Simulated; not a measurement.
# Single-point calculation of Sr₈Ti₈PO₁₉ (part 1 of 3)

System: Sr₈Ti₈PO₁₉ (defect cell, 36 atoms in the cell).
Method: DFT PBE, scalar-relativistic, plane waves, PAW, spin-polarised.

The structure derives from a Materials Project entry.

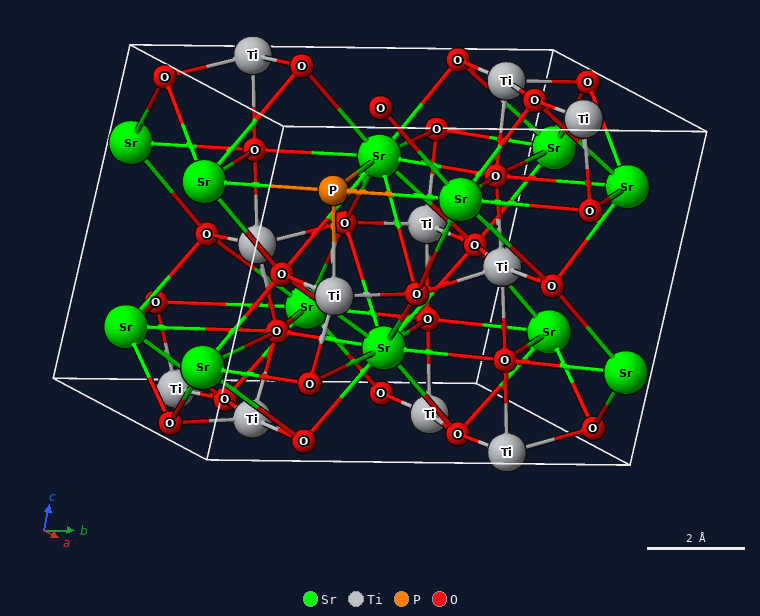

Fig. 1: The input geometry (ball-and-stick view of the cell of the calculation, seen slightly off an axis). An atom can appear more than once, as a periodic image.

## Input file
```yaml
crystal:
  lattice:
    - [0.0, 0.0, -7.880074]
    - [7.81546, 0.0, -3.940037]
    - [0.0, -7.950674, -3.940037]
  atoms:
    - { symbol: Sr, position: [0.6184529896, -0.0021166385, 0.7413535247], spin: 0.2 }
    - { symbol: Sr, position: [0.1416095299, -0.0021884947, 0.7414411635], spin: 0.2 }
    - { symbol: Sr, position: [0.6185967041, 0.5116084773, 0.2503713991] }
    - { symbol: Sr, position: [0.1186827757, 0.5111428481, 0.2503711319] }
    - { symbol: Sr, position: [0.8816772545, -0.0119825279, 0.2481080056] }
    - { symbol: Sr, position: [0.3813958027, -0.0117085214, 0.2479140648] }
    - { symbol: Sr, position: [0.881898737, 0.5049643684, 0.759821788], spin: 0.2 }
    - { symbol: Sr, position: [0.3525368672, 0.5050226374, 0.7599399964], spin: 0.2 }
    - { symbol: Ti, position: [0.8864286015, 0.2574890728, 0.4674166093], spin: 0.2 }
    - { symbol: Ti, position: [0.3724378923, 0.2569405565, 0.4966774089] }
    - { symbol: Ti, position: [0.8703744555, 0.755698688, 0.0024153473], spin: 0.07 }
    - { symbol: Ti, position: [0.374604348, 0.7544215282, -0.0047426903], spin: 0.11 }
    - { symbol: Ti, position: [0.6129450221, 0.2419331951, 0.0325914581], spin: 0.2 }
    - { symbol: Ti, position: [0.1264503173, 0.2439778605, 0.0028964033] }
    - { symbol: Ti, position: [0.629039183, 0.7420464203, 0.4992202455] }
    - { symbol: Ti, position: [0.1246916229, 0.7459796706, 0.504141098], spin: -0.07 }
    - { symbol: P, position: [0.7473775924, 0.2544220662, 0.7501211356], spin: 0.2 }
    - { symbol: O, position: [0.2498369107, 0.2495355791, 0.7499845421] }
    - { symbol: O, position: [0.7498159796, 0.7505251262, 0.2492048509] }
    - { symbol: O, position: [0.2498327103, 0.7492767591, 0.2501370786] }
    - { symbol: O, position: [0.0364321883, 0.1858858732, 0.2405749327] }
    - { symbol: O, position: [0.4626327005, 0.3146251385, 0.2592099553] }
    - { symbol: O, position: [-0.0154594621, 0.7749036153, 0.7553759129] }
    - { symbol: O, position: [0.515431911, 0.7245157613, 0.7439118964] }
    - { symbol: O, position: [0.6461049846, 0.2195073854, 0.4745788348], spin: 0.2 }
    - { symbol: O, position: [0.159081393, 0.2193623695, 0.4749066626], spin: 0.2 }
    - { symbol: O, position: [0.6356039391, 0.7255791987, 0.0001901673] }
    - { symbol: O, position: [0.1381670599, 0.7254086831, 0.000342759] }
    - { symbol: O, position: [0.8544569021, 0.2775562063, 0.0250366493], spin: 0.2 }
    - { symbol: O, position: [0.3424737504, 0.2773703945, 0.0247842085], spin: 0.2 }
    - { symbol: O, position: [0.862521603, 0.7756674887, 0.5001161745] }
    - { symbol: O, position: [0.3606833292, 0.7758975623, 0.5000482097] }
    - { symbol: O, position: [0.7254653799, 0.0053545408, 0.043525973], spin: 0.2 }
    - { symbol: O, position: [0.270444052, -0.0107323334, -0.0304555084] }
    - { symbol: O, position: [0.7764367663, 0.4950221784, 0.4509571231], spin: 0.2 }
    - { symbol: O, position: [0.2292371184, 0.5099357557, 0.5310438951] }
magnetization:
  spin_polarized: true
basis:
  ecutwfc: 420
  fft_grid_basis: typed
kpoints:
  mp_grid: { grid: [2, 2, 2] }
hamiltonian:
  xc: pbe
  pseudopotentials: { kind: paw }
scf:
  occupations: { method: gaussian, width: 0.05 }
output:
  forces: true
  stress: false
  eigenvalues: true
  bader: true
  write_density: true
  volumetric_format: npy
  populations: true
```

Hardware: 4 threads of Intel Xeon (Sapphire Rapids), 32 GiB of memory available, shared host.

Run as:
```bash
dft run input.yaml --threads 4 --pin off --max-ram 10240MiB --backend cpu --events-out ev --progress --plain --runs-dir out
```

## Output
```
Engine: dft, x86_64-unknown-linux-gnu
Pseudopotentials: kind: paw
Pseudopotential: Sr, paw, valence charge 10, recommended cutoff 420 eV (normal), Sr.paw
Pseudopotential: Ti, paw, valence charge 12, recommended cutoff 420 eV (normal), Ti.paw
Pseudopotential: P, paw, valence charge 5, recommended cutoff 420 eV (normal), P.paw
Pseudopotential: O, paw, valence charge 6, recommended cutoff 420 eV (normal), O.paw
Functional definition: PBE
  parameter kappa = 0.804
  parameter beta = 0.06672455060314922
  exchange = pbe_x(kappa = kappa, mu = beta*pi^2/3)
  correlation = pbe_c(beta = beta)
Crystal: 36 atoms, lattice volume = 489.653 Å³
Basis set: ecut = 420 eV, 9581 PW (Γ), exchange–correlation on 108×120×120 points (8 copies of the dense FFT grid, shifted against one another)
Bands: 185, of which v1, the nominal top of the filled ones, is band 148 counted from 1 (147 counted from 0)
Symmetry: 1 space group operations
Space group: P1 (ITA 1), of the structure as read, at distance tolerance 7.9e-5 Å
Magnetic group: BNS 1.1 (UNI 1), of the structure as read, at distance tolerance 7.9e-5 Å
k-points: 8
Non-local potential: Sr, projectors of the file, l = 0: 3, l = 1: 2, l = 2: 2
Non-local potential: Ti, projectors of the file, l = 0: 3, l = 1: 2, l = 2: 3, l = 3: 1
Non-local potential: P, projectors of the file, l = 0: 2, l = 1: 2, l = 2: 2
Non-local potential: O, projectors of the file, l = 0: 2, l = 1: 2, l = 2: 1
PAW form: soft (Blöchl's): semilocal exchange-correlation on the pseudo side does not see the compensation charge
PAW one-centre angular grid: Sr, 110 points (default); XC on 64 Gauss nodes
PAW one-centre angular grid: Ti, 590 points (default); XC on 64 Gauss nodes
PAW one-centre angular grid: P, 110 points (default); XC on 64 Gauss nodes
PAW one-centre angular grid: O, 110 points (default); XC on 64 Gauss nodes
Initial density: superposition of atomic densities (chi_scale 0.1, normalization cell, long waves kept (reshape's long-wave potential 0.22 eV rms))
Starting moments: Σ|m| = 2.85 μB on 16 of 36 sites
Initial wavefunctions: pseudopotential atomic-orbital guess
Functional: x = pbe(κ = 0.804, μ = 0.2195149727645171), c = pbe(β = 0.06672455060314922)
SCF iter   1: F=—  HF=-59934.064421 eV  |F-HF|=—  |Δ(HF+E_count)|=         —  Δρ=3.71e-2 (↑3.71e-2 ↓3.37e-2)  dr2=3.43e1  dr2_m=2.59e-1  M=0.083 μB ∫|m|=0.328 μB  β_m=0.30  ethr=3.10e-3  ⟨swp⟩=9.2  Hψ=15339  notcnv=0  defer=48
Mixer restart at iter 1: flushing history
preconditioner: auto → Kerker (q_TF=auto, 2.507 Å⁻¹)  [metal: Δε(μ)=0.016 eV  Ē_g=12.195 eV  σ=0.050 eV  W_gap=0.18  n_scr=146 (ndim 8)  ℏωp=24.6 eV  f_vac=0.000  D(μ)=6.63/eV (n_scr^D=32)]
spin=Collinear: Kerker preconditioning applied to the charge; magnetization (m = ρ↑ − ρ↓) channel mixes plain (no charge-response kernel on spin).
SCF iter   2: F=—  HF=-59932.449516 eV  |F-HF|=—  |Δ(HF+E_count)|=    1.61e0  Δρ=2.13e-2 (↑2.11e-2 ↓2.13e-2)  dr2=1.83e1  dr2_m=1.37e-1  M=0.065 μB ∫|m|=0.247 μB  β_m=0.51  ethr=3.10e-3  ⟨swp⟩=2.2  Hψ=4503  notcnv=0  defer=507
preconditioner: auto → Resta (q_TF=auto, 2.507 Å⁻¹)  ε∞=5.1  [insulator: Δε(μ)=0.060 eV  Ē_g=12.213 eV  σ=0.050 eV  W_gap=0.56  n_scr=146 (ndim 8)  ℏωp=24.6 eV  f_vac=0.000  D(μ)=6.24/eV (n_scr^D=32)  ε∞_Penn≈5.1]
spin=Collinear: Resta preconditioning applied to the charge; magnetization (m = ρ↑ − ρ↓) channel mixes plain (no charge-response kernel on spin).
SCF iter   3: F=—  HF=-59938.134411 eV  |F-HF|=—  |Δ(HF+E_count)|=    5.68e0  Δρ=1.43e-2 (↑1.40e-2 ↓1.43e-2)  dr2=7.16e0  dr2_m=1.48e-2  M=0.029 μB ∫|m|=0.116 μB  β_m=0.51  ethr=3.10e-3  ⟨swp⟩=3.2  Hψ=5245  notcnv=0  defer=507
SCF iter   4: F=—  HF=-59938.973253 eV  |F-HF|=—  |Δ(HF+E_count)|=   8.39e-1  Δρ=1.18e-2 (↑1.17e-2 ↓1.18e-2)  dr2=5.39e0  dr2_m=1.42e-3  M=0.070 μB ∫|m|=0.099 μB  β_m=0.46  ethr=2.43e-3  ⟨swp⟩=3.3  Hψ=7352  notcnv=0  defer=476
SCF iter   5: F=—  HF=-59939.030129 eV  |F-HF|=—  |Δ(HF+E_count)|=   5.69e-2  Δρ=7.66e-3 (↑7.62e-3 ↓7.66e-3)  dr2=2.11e0  dr2_m=4.24e-4  M=0.034 μB ∫|m|=0.058 μB  β_m=0.40  ethr=1.83e-3  ⟨swp⟩=3.0  Hψ=4868  notcnv=0  defer=476
SCF iter   6: F=—  HF=-59938.876488 eV  |F-HF|=—  |Δ(HF+E_count)|=   1.54e-1  Δρ=2.99e-3 (↑2.99e-3 ↓2.98e-3)  dr2=2.27e-1  dr2_m=8.44e-5  M=0.026 μB ∫|m|=0.042 μB  β_m=0.58  ethr=7.17e-4  ⟨swp⟩=3.0  Hψ=3340  notcnv=0  defer=470
SCF iter   7: F=—  HF=-59938.929095 eV  |F-HF|=—  |Δ(HF+E_count)|=   5.26e-2  Δρ=1.31e-3 (↑1.31e-3 ↓1.30e-3)  dr2=4.99e-2  dr2_m=8.89e-6  M=0.022 μB ∫|m|=0.030 μB  β_m=0.62  ethr=7.69e-5  ⟨swp⟩=3.1  Hψ=4461  notcnv=0  defer=458
SCF iter   8: F=—  HF=-59938.941414 eV  |F-HF|=—  |Δ(HF+E_count)|=   1.23e-2  Δρ=1.27e-3 (↑1.27e-3 ↓1.26e-3)  dr2=6.33e-2  dr2_m=2.29e-6  M=0.021 μB ∫|m|=0.028 μB  β_m=0.47  ethr=1.69e-5  ⟨swp⟩=2.0  Hψ=5382  notcnv=0  defer=458
SCF iter   9: F=—  HF=-59938.936401 eV  |F-HF|=—  |Δ(HF+E_count)|=   5.01e-3  Δρ=3.10e-4 (↑3.10e-4 ↓2.97e-4)  dr2=2.32e-3  dr2_m=1.42e-6  M=0.021 μB ∫|m|=0.027 μB  β_m=0.58  ethr=1.69e-5  ⟨swp⟩=2.0  Hψ=3663  notcnv=0  defer=458
SCF iter  10: F=—  HF=-59938.937340 eV  |F-HF|=—  |Δ(HF+E_count)|=   9.40e-4  Δρ=1.46e-4 (↑1.46e-4 ↓1.45e-4)  dr2=4.30e-4  dr2_m=5.87e-7  M=0.021 μB ∫|m|=0.028 μB  β_m=0.63  ethr=7.86e-7  ⟨swp⟩=2.0  Hψ=3994  notcnv=0  defer=458
SCF iter  11: F=—  HF=-59938.937748 eV  |F-HF|=—  |Δ(HF+E_count)|=   4.08e-4  Δρ=8.55e-5 (↑8.47e-5 ↓8.55e-5)  dr2=1.60e-4  dr2_m=4.93e-7  M=0.021 μB ∫|m|=0.029 μB  β_m=0.63  ethr=1.46e-7  ⟨swp⟩=2.0  Hψ=4542  notcnv=0  defer=458
SCF iter  12: F=—  HF=-59938.937808 eV  |F-HF|=—  |Δ(HF+E_count)|=   5.97e-5  Δρ=2.77e-5 (↑2.66e-5 ↓2.77e-5)  dr2=1.81e-5  dr2_m=5.23e-7  M=0.022 μB ∫|m|=0.030 μB  β_m=0.79  ethr=5.43e-8  ⟨swp⟩=2.0  Hψ=4541  notcnv=0  defer=458
SCF iter  13: F=—  HF=-59938.937369 eV  |F-HF|=—  |Δ(HF+E_count)|=   4.39e-4  Δρ=2.84e-5 (↑2.44e-5 ↓2.84e-5)  dr2=1.92e-5  dr2_m=6.18e-7  M=0.022 μB ∫|m|=0.033 μB  β_m=0.79  ethr=6.12e-9  ⟨swp⟩=2.0  Hψ=5332  notcnv=0  defer=458
SCF iter  14: F=—  HF=-59938.937373 eV  |F-HF|=—  |Δ(HF+E_count)|=   3.22e-6  Δρ=1.92e-5 (↑1.92e-5 ↓1.69e-5)  dr2=5.43e-6  dr2_m=7.69e-7  M=0.022 μB ∫|m|=0.036 μB  β_m=0.85  ethr=6.12e-9  ⟨swp⟩=2.0  Hψ=4040  notcnv=0  defer=458
SCF iter  15: F=—  HF=-59938.937378 eV  |F-HF|=—  |Δ(HF+E_count)|=   5.56e-6  Δρ=1.86e-5 (↑1.86e-5 ↓1.81e-5)  dr2=2.62e-6  dr2_m=1.12e-6  M=0.023 μB ∫|m|=0.041 μB  β_m=0.92  ethr=1.84e-9  ⟨swp⟩=2.9  Hψ=5271  notcnv=0  defer=458
SCF iter  16: F=—  HF=-59938.937385 eV  |F-HF|=—  |Δ(HF+E_count)|=   7.35e-6  Δρ=2.56e-5 (↑2.15e-5 ↓2.56e-5)  dr2=8.48e-6  dr2_m=1.55e-6  M=0.023 μB ∫|m|=0.046 μB  β_m=0.92  ethr=8.87e-10  ⟨swp⟩=3.0  Hψ=5340  notcnv=0  defer=458  recentre
SCF iter  17: F=—  HF=-59938.937393 eV  |F-HF|=—  |Δ(HF+E_count)|=   7.63e-6  Δρ=2.68e-5 (↑2.68e-5 ↓2.26e-5)  dr2=6.14e-6  dr2_m=2.05e-6  M=0.024 μB ∫|m|=0.052 μB  β_m=0.96  ethr=8.87e-10  ⟨swp⟩=3.0  Hψ=5337  notcnv=0  defer=458
SCF iter  18: F=—  HF=-59938.937427 eV  |F-HF|=—  |Δ(HF+E_count)|=   3.42e-5  Δρ=3.25e-5 (↑3.25e-5 ↓3.20e-5)  dr2=3.56e-6  dr2_m=4.25e-6  M=0.025 μB ∫|m|=0.071 μB  β_m=0.98  ethr=8.87e-10  ⟨swp⟩=4.0  Hψ=5849  notcnv=0  defer=458
SCF iter  19: F=-59938.937439 eV  HF=-59938.937481 eV  |F-HF|=4.19e-5  |Δ(HF+E_count)|=         —  Δρ=6.04e-5 (↑5.50e-5 ↓6.04e-5)  dr2=6.56e-5  dr2_m=7.42e-6  M=0.027 μB ∫|m|=0.091 μB  β_m=0.98  ethr=8.87e-10  ⟨swp⟩=4.0  Hψ=6116  notcnv=0  defer=458
Mixer restart at iter 19: flushing history
SCF iter  20: F=—  HF=-59938.937612 eV  |F-HF|=—  |Δ(HF+E_count)|=   1.31e-4  Δρ=1.82e-4 (↑1.82e-4 ↓1.74e-4)  dr2=1.23e-3  dr2_m=9.89e-6  M=0.028 μB ∫|m|=0.106 μB  β_m=0.61  ethr=8.87e-10  ⟨swp⟩=4.0  Hψ=7744  notcnv=0  defer=458  recentre
SCF iter  21: F=—  HF=-59938.937515 eV  |F-HF|=—  |Δ(HF+E_count)|=   9.76e-5  Δρ=5.96e-5 (↑5.47e-5 ↓5.96e-5)  dr2=4.78e-5  dr2_m=9.53e-6  M=0.028 μB ∫|m|=0.103 μB  β_m=0.81  ethr=8.87e-10  ⟨swp⟩=3.9  Hψ=7727  notcnv=0  defer=458
SCF iter  22: F=-59938.937564 eV  HF=-59938.937551 eV  |F-HF|=1.28e-5  |Δ(HF+E_count)|=   3.65e-5  Δρ=5.94e-5 (↑5.94e-5 ↓5.73e-5)  dr2=2.11e-5  dr2_m=1.20e-5  M=0.029 μB ∫|m|=0.114 μB  β_m=0.62  ethr=8.87e-10  ⟨swp⟩=3.6  Hψ=5692  notcnv=0  defer=458
SCF iter  23: F=-59938.937666 eV  HF=-59938.937624 eV  |F-HF|=4.18e-5  |Δ(HF+E_count)|=   7.26e-5  Δρ=6.37e-5 (↑5.91e-5 ↓6.37e-5)  dr2=2.14e-6  dr2_m=1.66e-5  M=0.031 μB ∫|m|=0.134 μB  β_m=0.57  ethr=8.87e-10  ⟨swp⟩=4.0  Hψ=5932  notcnv=0  defer=458
SCF iter  24: F=-59938.937857 eV  HF=-59938.937788 eV  |F-HF|=6.87e-5  |Δ(HF+E_count)|=         —  Δρ=7.75e-5 (↑7.74e-5 ↓7.75e-5)  dr2=1.13e-6  dr2_m=2.68e-5  M=0.035 μB ∫|m|=0.169 μB  β_m=0.57  ethr=7.26e-10  ⟨swp⟩=4.1  Hψ=6464  notcnv=0  defer=458
Mixer restart at iter 24: flushing history
SCF iter  25: F=—  HF=-59938.937878 eV  |F-HF|=—  |Δ(HF+E_count)|=         —  Δρ=8.58e-5 (↑8.39e-5 ↓8.58e-5)  dr2=2.30e-6  dr2_m=3.21e-5  M=0.037 μB ∫|m|=0.186 μB  β_m=0.57  ethr=3.83e-10  ⟨swp⟩=4.0  Hψ=6399  notcnv=0  defer=458
Mixer restart at iter 25: flushing history
SCF iter  26: F=—  HF=-59938.937985 eV  |F-HF|=—  |Δ(HF+E_count)|=         —  Δρ=9.49e-5 (↑9.49e-5 ↓9.20e-5)  dr2=7.49e-6  dr2_m=3.84e-5  M=0.039 μB ∫|m|=0.204 μB  β_m=0.57  ethr=3.83e-10  ⟨swp⟩=4.0  Hψ=6499  notcnv=0  defer=458
Mixer restart at iter 26: flushing history
SCF iter  27: F=—  HF=-59938.938113 eV  |F-HF|=—  |Δ(HF+E_count)|=         —  Δρ=1.08e-4 (↑1.00e-4 ↓1.08e-4)  dr2=2.69e-5  dr2_m=4.57e-5  M=0.041 μB ∫|m|=0.224 μB  β_m=0.57  ethr=3.83e-10  ⟨swp⟩=4.0  Hψ=6402  notcnv=0  defer=458
Mixer restart at iter 27: flushing history
SCF iter  28: F=—  HF=-59938.938271 eV  |F-HF|=—  |Δ(HF+E_count)|=         —  Δρ=1.28e-4 (↑1.28e-4 ↓1.15e-4)  dr2=1.13e-4  dr2_m=5.47e-5  M=0.043 μB ∫|m|=0.246 μB  β_m=0.57  ethr=3.83e-10  ⟨swp⟩=4.0  Hψ=6440  notcnv=0  defer=458
Mixer restart at iter 28: flushing history
SCF iter  29: F=—  HF=-59938.938478 eV  |F-HF|=—  |Δ(HF+E_count)|=   2.07e-4  Δρ=1.72e-4 (↑1.48e-4 ↓1.72e-4)  dr2=4.96e-4  dr2_m=6.40e-5  M=0.047 μB ∫|m|=0.269 μB  β_m=0.50  ethr=3.83e-10  ⟨swp⟩=4.2  Hψ=7800  notcnv=0  defer=458  recentre
SCF iter  30: F=—  HF=-59938.938529 eV  |F-HF|=—  |Δ(HF+E_count)|=   5.06e-5  Δρ=1.54e-4 (↑1.54e-4 ↓1.36e-4)  dr2=2.60e-4  dr2_m=6.81e-5  M=0.046 μB ∫|m|=0.278 μB  β_m=0.60  ethr=3.83e-10  ⟨swp⟩=4.1  Hψ=7766  notcnv=0  defer=458
SCF iter  31: F=-59938.938910 eV  HF=-59938.938766 eV  |F-HF|=1.44e-4  |Δ(HF+E_count)|=   2.37e-4  Δρ=1.44e-4 (↑1.44e-4 ↓1.39e-4)  dr2=6.55e-5  dr2_m=8.20e-5  M=0.051 μB ∫|m|=0.308 μB  β_m=0.27  ethr=3.83e-10  ⟨swp⟩=4.6  Hψ=7443  notcnv=0  defer=458
SCF iter  32: F=-59938.939337 eV  HF=-59938.939101 eV  |F-HF|=2.35e-4  |Δ(HF+E_count)|=         —  Δρ=1.51e-4 (↑1.50e-4 ↓1.51e-4)  dr2=1.27e-5  dr2_m=9.99e-5  M=0.055 μB ∫|m|=0.345 μB  β_m=0.42  ethr=3.83e-10  ⟨swp⟩=4.7  Hψ=7590  notcnv=0  defer=458
Mixer restart at iter 32: flushing history
SCF iter  33: F=—  HF=-59938.939328 eV  |F-HF|=—  |Δ(HF+E_count)|=         —  Δρ=1.60e-4 (↑1.57e-4 ↓1.60e-4)  dr2=1.18e-5  dr2_m=1.11e-4  M=0.059 μB ∫|m|=0.367 μB  β_m=0.42  ethr=3.83e-10  ⟨swp⟩=4.0  Hψ=6423  notcnv=0  defer=458
Mixer restart at iter 33: flushing history
SCF iter  34: F=—  HF=-59938.939579 eV  |F-HF|=—  |Δ(HF+E_count)|=         —  Δρ=1.68e-4 (↑1.68e-4 ↓1.67e-4)  dr2=1.51e-5  dr2_m=1.24e-4  M=0.062 μB ∫|m|=0.392 μB  β_m=0.42  ethr=3.83e-10  ⟨swp⟩=4.1  Hψ=6436  notcnv=0  defer=458
Mixer restart at iter 34: flushing history
SCF iter  35: F=—  HF=-59938.939854 eV  |F-HF|=—  |Δ(HF+E_count)|=         —  Δρ=1.77e-4 (↑1.77e-4 ↓1.76e-4)  dr2=1.60e-5  dr2_m=1.37e-4  M=0.066 μB ∫|m|=0.417 μB  β_m=0.42  ethr=3.83e-10  ⟨swp⟩=4.0  Hψ=6446  notcnv=0  defer=458
Mixer restart at iter 35: flushing history
```

Cost: the run behind this (36 atoms in its input) took 9.9 min (wall time) on 4 threads of Intel Xeon Platinum 8488C (Sapphire Rapids). The machine was shared, and the program was a development build.
